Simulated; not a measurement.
# Molecular dynamics of C2H7AlFN (part 1 of 2)

System: C2H7AlFN.
Method: RKS revPBE/6-31G*.

The geometry comes from this level: PBE0-D4/def2-TZVP. Figures and captions count atoms from 1; the log counts them from 0 in places.

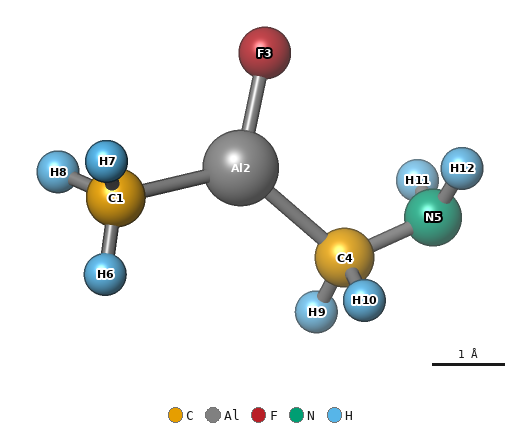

Fig. 1: The structure as given in the input (ball-and-stick view, seen at a tilt; atoms are numbered from 1 in the order of the input). Sticks mark near contacts. Bond lengths as drawn: Al–C 1.94 to 1.97 Å, Al–F 1.66 Å, C–H 1.09 to 1.10 Å, C–N 1.47 Å and H–N 1.01 Å.

### The input
```yaml
crystal:
  periodic: [false, false, false]
  atoms:
    - {symbol: C, position_ang: [-2.133207, 0.747997, 0.464008]}
    - {symbol: Al, position_ang: [-0.206058, 0.552514, 0.293382]}
    - {symbol: F, position_ang: [0.730699, 1.793448, 0.878341]}
    - {symbol: C, position_ang: [0.806104, -0.946692, -0.492880]}
    - {symbol: N, position_ang: [2.276652, -0.855837, -0.517673]}
    - {symbol: H, position_ang: [-2.681014, -0.105538, 0.057138]}
    - {symbol: H, position_ang: [-2.421005, 0.862671, 1.513914]}
    - {symbol: H, position_ang: [-2.479843, 1.647856, -0.054067]}
    - {symbol: H, position_ang: [0.457166, -1.121065, -1.519206]}
    - {symbol: H, position_ang: [0.529792, -1.877881, 0.019342]}
    - {symbol: H, position_ang: [2.564986, -0.030725, -1.029438]}
    - {symbol: H, position_ang: [2.632727, -0.721948, 0.421040]}
basis:
  gaussian: {orbitals: "6-31G*"}
hamiltonian: {xc: {name: revPBE}}
md: {timestep: 1 fs, n_steps: 30, ensemble: nvt_langevin, temperature: 500, initial_velocities: maxwell_boltzmann, friction: 0.01, seed: 79}
```

Hardware: 4 threads of Arm Neoverse V1, 23 GiB of memory available, shared host.

Launch command:
```bash
dft run in.yaml --threads 4 --pin off --events-out ev --progress --plain --max-ram 10444MiB
```

### The program's output
```
Functional definition: revPBE
  name "revPBE"
  cite "Zhang & Yang, Phys. Rev. Lett. 80, 890 (1998) doi:10.1103/PhysRevLett.80.890"
  cite "Perdew, Burke & Ernzerhof, Phys. Rev. Lett. 77, 3865 (1996) doi:10.1103/PhysRevLett.77.3865"
  parameter kappa = 1.245
  parameter beta = 0.06672455060314922
  exchange = pbe_x(kappa = kappa, mu = beta*pi^2/3)
  correlation = pbe_c(beta = beta)
1158 factors; their error is unknown
mean field evaluation 1: about -12974.4571 eV, gradient 8.4e1 eV
mean field evaluation 2: about -12915.1323 eV, gradient 1.5e2 eV
mean field evaluation 4: about -12989.2895 eV, gradient 1.1e1 eV
mean field evaluation 8: about -12989.6704 eV, gradient 1.1e-1 eV
mean field evaluation 16: about -12989.6131 eV, gradient 2.9e-3 eV
mean field -12989.61314428 eV, -477.3594783761 hartree, gradient 9.3e-6 eV, S^2 0.000000; 0 other end points of the search recorded, 0 dependent functions left out
the calculation of the forces begins
reference -12989.61320095 eV, -477.3594804588 hartree; 24, 24 occupied and 69, 69 virtual orbitals, 1158 factors
md step     0: t =     0.00 fs  T =   458.3 K  F+E_penalty+E_count = -12989.61314428 eV  E_kin = 0.710930 eV  (29 SCF iters)
these checks for a lower state are left out or cut short: starts, cluster_reference, orbital_swaps, neighbouring_geometries, increment
1158 factors; their error is unknown
mean field -12989.58297602 eV, -477.3583697133 hartree, gradient 2.3e-5 eV, S^2 0.000000; 0 other end points of the search recorded, 0 dependent functions left out
the calculation of the forces begins
reference -12989.58303234 eV, -477.3583717829 hartree; 24, 24 occupied and 69, 69 virtual orbitals, 1158 factors
md step     1: t =     1.00 fs  T =   456.3 K  F+E_penalty+E_count = -12989.58297602 eV  E_kin = 0.707769 eV  (28 SCF iters)
[... from here on the SCF iterations and repeated set-up lines of each step are left out, up to the last step ...]
md step     2: t =     2.00 fs  T =   441.2 K  F+E_penalty+E_count = -12989.54031918 eV  E_kin = 0.684431 eV  (29 SCF iters)
md step     3: t =     3.00 fs  T =   443.5 K  F+E_penalty+E_count = -12989.53000703 eV  E_kin = 0.687882 eV  (30 SCF iters)
md step     4: t =     4.00 fs  T =   441.6 K  F+E_penalty+E_count = -12989.51635558 eV  E_kin = 0.684988 eV  (30 SCF iters)
md step     5: t =     5.00 fs  T =   455.1 K  F+E_penalty+E_count = -12989.46696374 eV  E_kin = 0.705855 eV  (31 SCF iters)
md step     6: t =     6.00 fs  T =   435.0 K  F+E_penalty+E_count = -12989.39383898 eV  E_kin = 0.674669 eV  (30 SCF iters)
md step     7: t =     7.00 fs  T =   426.9 K  F+E_penalty+E_count = -12989.33897630 eV  E_kin = 0.662148 eV  (31 SCF iters)
md step     8: t =     8.00 fs  T =   379.1 K  F+E_penalty+E_count = -12989.33030039 eV  E_kin = 0.587980 eV  (30 SCF iters)
md step     9: t =     9.00 fs  T =   392.7 K  F+E_penalty+E_count = -12989.36102720 eV  E_kin = 0.609115 eV  (30 SCF iters)
md step    10: t =    10.00 fs  T =   365.1 K  F+E_penalty+E_count = -12989.37281054 eV  E_kin = 0.566356 eV  (31 SCF iters)
md step    11: t =    11.00 fs  T =   374.7 K  F+E_penalty+E_count = -12989.33699444 eV  E_kin = 0.581222 eV  (31 SCF iters)
md step    12: t =    12.00 fs  T =   319.1 K  F+E_penalty+E_count = -12989.28207927 eV  E_kin = 0.494966 eV  (31 SCF iters)
md step    13: t =    13.00 fs  T =   330.9 K  F+E_penalty+E_count = -12989.27035314 eV  E_kin = 0.513241 eV  (31 SCF iters)
md step    14: t =    14.00 fs  T =   334.8 K  F+E_penalty+E_count = -12989.30739116 eV  E_kin = 0.519320 eV  (29 SCF iters)
md step    15: t =    15.00 fs  T =   369.8 K  F+E_penalty+E_count = -12989.34555406 eV  E_kin = 0.573673 eV  (31 SCF iters)
md step    16: t =    16.00 fs  T =   309.8 K  F+E_penalty+E_count = -12989.33600435 eV  E_kin = 0.480460 eV  (30 SCF iters)
md step    17: t =    17.00 fs  T =   272.4 K  F+E_penalty+E_count = -12989.29937967 eV  E_kin = 0.422544 eV  (31 SCF iters)
md step    18: t =    18.00 fs  T =   262.6 K  F+E_penalty+E_count = -12989.28716258 eV  E_kin = 0.407347 eV  (29 SCF iters)
md step    19: t =    19.00 fs  T =   300.9 K  F+E_penalty+E_count = -12989.31823353 eV  E_kin = 0.466757 eV  (30 SCF iters)
md step    20: t =    20.00 fs  T =   312.8 K  F+E_penalty+E_count = -12989.36580064 eV  E_kin = 0.485174 eV  (29 SCF iters)
md step    21: t =    21.00 fs  T =   311.9 K  F+E_penalty+E_count = -12989.39699738 eV  E_kin = 0.483841 eV  (30 SCF iters)
md step    22: t =    22.00 fs  T =   309.3 K  F+E_penalty+E_count = -12989.39641867 eV  E_kin = 0.479783 eV  (30 SCF iters)
md step    23: t =    23.00 fs  T =   301.7 K  F+E_penalty+E_count = -12989.37308058 eV  E_kin = 0.467925 eV  (31 SCF iters)
md step    24: t =    24.00 fs  T =   309.8 K  F+E_penalty+E_count = -12989.35519940 eV  E_kin = 0.480552 eV  (30 SCF iters)
md step    25: t =    25.00 fs  T =   343.1 K  F+E_penalty+E_count = -12989.36452046 eV  E_kin = 0.532177 eV  (31 SCF iters)
md step    26: t =    26.00 fs  T =   318.3 K  F+E_penalty+E_count = -12989.37046125 eV  E_kin = 0.493775 eV  (31 SCF iters)
md step    27: t =    27.00 fs  T =   316.6 K  F+E_penalty+E_count = -12989.36389605 eV  E_kin = 0.491120 eV  (31 SCF iters)
md step    28: t =    28.00 fs  T =   294.5 K  F+E_penalty+E_count = -12989.34724186 eV  E_kin = 0.456795 eV  (30 SCF iters)
md step    29: t =    29.00 fs  T =   278.4 K  F+E_penalty+E_count = -12989.33665805 eV  E_kin = 0.431864 eV  (31 SCF iters)
these checks for a lower state are left out or cut short: starts, cluster_reference, orbital_swaps, neighbouring_geometries, increment
1158 factors; their error is unknown
mean field -12989.34914141 eV, -477.3497764498 hartree, gradient 2.5e-5 eV, S^2 0.000000; 0 other end points of the search recorded, 0 dependent functions left out
the calculation of the forces begins
reference -12989.34919774 eV, -477.3497785197 hartree; 24, 24 occupied and 69, 69 virtual orbitals, 1158 factors
1158 factors; their error is unknown
mean field evaluation 256: about -12910.4292 eV, gradient 1.5e2 eV
mean field -12989.34914141 eV, -477.3497764498 hartree, gradient 3.7e-5 eV, S^2 0.000000; 1 other end points of the search recorded, 0 dependent functions left out
the calculation of the forces begins
reference -12989.34919774 eV, -477.3497785197 hartree; 24, 24 occupied and 69, 69 virtual orbitals, 1158 factors
md step    30: t =    30.00 fs  T =   294.0 K  F+E_penalty+E_count = -12989.34914141 eV  E_kin = 0.455953 eV  (31 SCF iters)
```

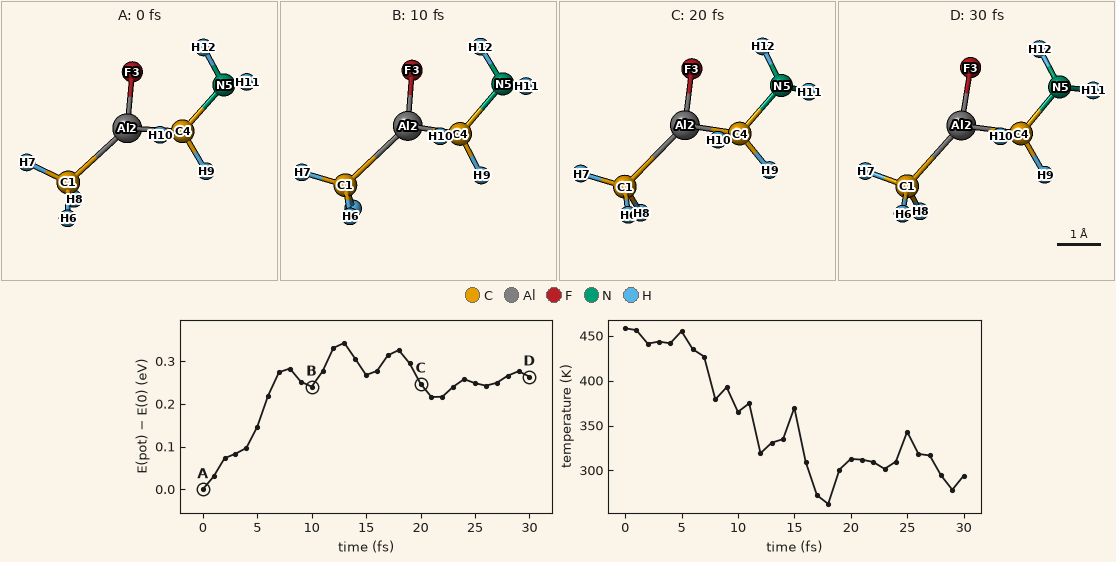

Fig. 2: Frames of the molecular dynamics (ball-and-stick, seen at a tilt) above the curves, on which the letters mark them. The trajectory kept here has 31 frames over 30 fs. The temperature starts at 458 K, ranges from 263 to 458 K and averages 307 K over the second half. The potential energy ends 0.264 eV above its first value. After an unweighted best fit of the last frame on the first, the root-mean-square displacement is 0.20 Å.

```
Total energy: -12989.34919774 eV, -477.3497785197 hartree
Atom 0 at    -2.194393     0.512994     0.433773 Å, force    -0.224130     1.529867    -0.671463 eV/Å
Atom 1 at    -0.228205     0.497267     0.395897 Å, force     0.666711     0.173554    -0.560002 eV/Å
Atom 2 at     0.736601     1.775867     1.065098 Å, force    -0.653848    -0.862877    -0.317990 eV/Å
Atom 3 at     0.824098    -0.899582    -0.739494 Å, force    -1.763936    -0.268268     0.409148 eV/Å
Atom 4 at     2.239051    -0.678605    -0.723878 Å, force     2.441705     0.683067     0.153839 eV/Å
Atom 5 at    -2.585030    -0.460315     0.137185 Å, force    -0.230092    -0.285570    -0.407736 eV/Å
Atom 6 at    -2.606572     0.727828     1.410472 Å, force    -0.243068     0.126771     0.860407 eV/Å
Atom 7 at    -2.623672     1.361965    -0.226006 Å, force     0.526132    -1.213544     0.511630 eV/Å
Atom 8 at     0.428319    -0.891046    -1.800209 Å, force     0.251672    -0.027998     0.697588 eV/Å
Atom 9 at     0.656471    -1.958240    -0.364847 Å, force    -0.259343     0.669160    -0.283519 eV/Å
Atom 10 at     2.560518     0.025779    -1.415170 Å, force    -0.357237    -0.248431     0.367540 eV/Å
Atom 11 at     2.556898    -0.314738     0.203738 Å, force    -0.154566    -0.275731    -0.759442 eV/Å
Dipole moment:    -0.271992    -0.014378    -0.049498 e Å
```

### Trajectory as extended XYZ (Å, eV, eV/Å), 17 of the 31 frames kept, from step=0 to step=30
```
12
Properties=species:S:1:pos:R:3:forces:R:3 step=0 time_fs=0.0 energy=-12989.61314 temperature=458.3
C    -2.1332    0.7480    0.4640   -0.0503   0.0199   0.0112
Al   -0.2061    0.5525    0.2934   -0.2766  -0.3156  -0.1481
F     0.7307    1.7934    0.8783    0.4800   0.6761   0.3199
C     0.8061   -0.9467   -0.4929   -0.1785   0.0257   0.0211
N     2.2767   -0.8558   -0.5177    0.3311  -0.6659  -0.3350
H    -2.6810   -0.1055    0.0571   -0.2115  -0.2929  -0.1386
H    -2.4210    0.8627    1.5139   -0.1236   0.0335   0.3680
H    -2.4798    1.6479   -0.0541   -0.1452   0.3104  -0.1853
H     0.4572   -1.1211   -1.5192   -0.0840  -0.0573  -0.3775
H     0.5298   -1.8779    0.0193   -0.0580  -0.3362   0.1913
H     2.5650   -0.0307   -1.0294    0.1384   0.5016  -0.2811
H     2.6327   -0.7219    0.4210    0.1783   0.1006   0.5540
12
Properties=species:S:1:pos:R:3:forces:R:3 step=2 time_fs=2.0 energy=-12989.54032 temperature=441.2
C    -2.1519    0.7360    0.4630    0.3815  -1.9936   0.5430
Al   -0.1905    0.5545    0.2946   -0.9386  -0.3453   0.0176
F     0.7345    1.7879    0.8953    0.6133   0.7957   0.3649
C     0.7886   -0.9467   -0.5106    0.3304  -0.0556   0.2491
N     2.2841   -0.8449   -0.5260   -0.1385  -0.1871  -1.1456
H    -2.6558   -0.1807    0.0377    0.1772   0.6832   0.2638
H    -2.4920    0.8687    1.4989    0.0529  -0.2178   0.3379
H    -2.5029    1.5989   -0.0246   -0.6868   1.5226  -1.2179
H     0.4201   -1.0709   -1.5427    0.1183  -0.2091  -0.1999
H     0.5299   -1.8905    0.0098   -0.0550  -0.0480  -0.1117
H     2.5585    0.0064   -1.0330   -0.0519  -0.0190  -0.0840
H     2.6283   -0.6808    0.4042    0.1972   0.0740   0.9827
12
Properties=species:S:1:pos:R:3:forces:R:3 step=4 time_fs=4.0 energy=-12989.51636 temperature=441.6
C    -2.1678    0.7169    0.4617   -0.1289  -0.6016   0.7252
Al   -0.1759    0.5533    0.2952   -1.4622  -0.2621   0.1822
F     0.7384    1.7810    0.9143    0.6833   0.8337   0.3790
C     0.7741   -0.9444   -0.5280    0.5878  -0.1756   0.0797
N     2.2907   -0.8323   -0.5379   -0.1153   0.3155  -0.6914
H    -2.6235   -0.2258    0.0319    0.0486   0.8256   0.2796
H    -2.5617    0.8670    1.5136    0.4975  -0.4492  -0.5722
H    -2.5555    1.6091   -0.0389   -0.1207   0.1302  -0.6010
H     0.3747   -1.0344   -1.5703    0.4526  -0.2640   0.2413
H     0.5399   -1.9025   -0.0101   -0.1083   0.1310  -0.2691
H     2.5506    0.0385   -1.0424   -0.1485  -0.3487   0.0244
H     2.6306   -0.6300    0.4096   -0.1858  -0.1349   0.2223
12
Properties=species:S:1:pos:R:3:forces:R:3 step=6 time_fs=6.0 energy=-12989.39384 temperature=435.0
C    -2.1829    0.6957    0.4636   -0.3573   1.4731   0.5064
Al   -0.1629    0.5485    0.2994   -1.8996  -0.1656   0.2837
F     0.7422    1.7716    0.9349    0.7322   0.8458   0.3922
C     0.7625   -0.9396   -0.5460    0.8030  -0.3660  -0.1176
N     2.2976   -0.8154   -0.5528   -0.2867   0.2536   0.0840
H    -2.5897   -0.2354    0.0327   -0.3651   0.1554  -0.0477
H    -2.6185    0.8463    1.5162    0.7297  -0.4748  -0.9426
H    -2.6113    1.6288   -0.0757    0.5939  -1.3284   0.2597
H     0.3376   -1.0184   -1.5926    0.7015  -0.2164   0.5034
H     0.5539   -1.9158   -0.0461   -0.1614   0.2487  -0.2685
H     2.5388    0.0550   -1.0529   -0.0471  -0.1022  -0.1406
H     2.6265   -0.5865    0.4163   -0.4430  -0.3232  -0.5123
```

Timing: the run behind this (12 atoms in its input) took 31 s of wall time on 4 threads of Arm Neoverse V1. The machine was shared, and the program was a development build.
